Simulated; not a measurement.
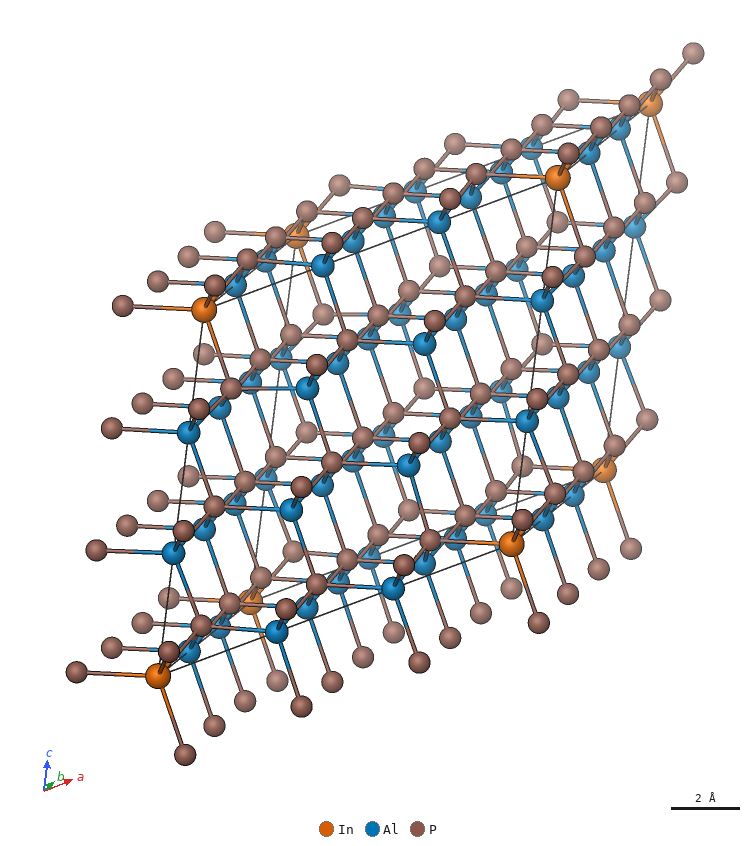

View slightly off an axis, drawn as a ball-and-stick model. Atoms at the boundary of the simulation cell (the box) are drawn once for each face, edge or corner they touch. A few atoms beyond the faces are included.

Cell: a = 11.56 Å, b = 11.56 Å, c = 11.56 Å, α = 60.00°, β = 60.00°, γ = 60.00°.

Pairs joined by sticks: Al–P up to 2.96 Å, In–P up to 3.15 Å (cut-off distances).

The composition is Al26InP27.

To which lattice type does it belong?

Face-centred cubic.

Describe the environment of the Al atoms.

Each Al has four P in a tetrahedral arrangement at about 2.3 Å.

What does the coordination shell of In look like?

Four P in a tetrahedral arrangement at about 2.5 Å.

Is the bonded network molecular, chain-like, layered or three-dimensional?

The bonds build a three-dimensional framework.

Source of the structure: a structure as deposited in the Crystallography Open Database, repeated into a supercell with a point defect put in. Earlier steps of the study may have refined or changed the cell and positions. It was set up as input for a calculation with the program.

The run behind this (54 atoms in its input) lasted 3.4 s of wall time on one thread of Arm Neoverse V2, with a peak memory of 0.27 GiB. Command: `dft run input.yaml --threads 1 --pin off --max-ram 3072MiB --backend cpu --events-out ev --progress --plain --runs-dir out`. The host was shared, and the program was a development build.
